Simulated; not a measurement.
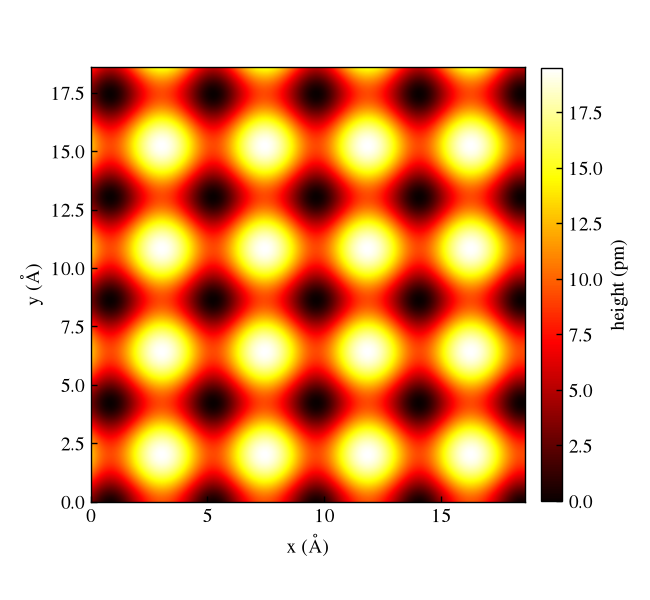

Simulated STM image (constant-current image at a set point of 1.9 × 10⁻⁶ e/Å³, sample bias −1.50 V).

Tersoff–Hamann simulation (s-wave tip); biases are sample biases. Zero bias is put in the middle of the gap by convention. Bias windows are sharp sums over the levels of the k mesh.

**What is the lattice of this pattern?**

The pattern repeats on a square lattice with shortest vectors of 4.4 Å at 90°, a cell of 19.6 Å², with 1 maximum above 60 % of the range in each cell.

The surface:

RbLiS(001) (P4/nmm bulk, 10 atomic planes (those closer than 0.6 Å count as one), 12 Å, Rb-terminated). The brightest spots lie over the S atoms 1.1 Å below the top plane; the darkest points are over the top Rb atoms.

Theory: DFT LDA, scalar-relativistic, plane waves, PAW. Cutoff 420 eV, 13 × 13 k-points, Gaussian smearing 0.05 eV, dipole correction. The slab is a cut without reconstruction beyond its cell, at the source's lattice constants, with its lower half held fixed and the rest relaxed. No spin polarisation. The run warns that the functional's potential is rough in the thin density of the vacuum, where the tip is; weak contrasts and barriers may feel it.

Time and hardware: of two timed runs behind this (inputs of 12 atoms), the shorter needed 54 s of wall time and the longer 81 s, on one thread of Intel Xeon 6975P-C (Granite Rapids). Among them: LDA relaxation, 81 s. The hosts were shared with other jobs. The program was a development build.
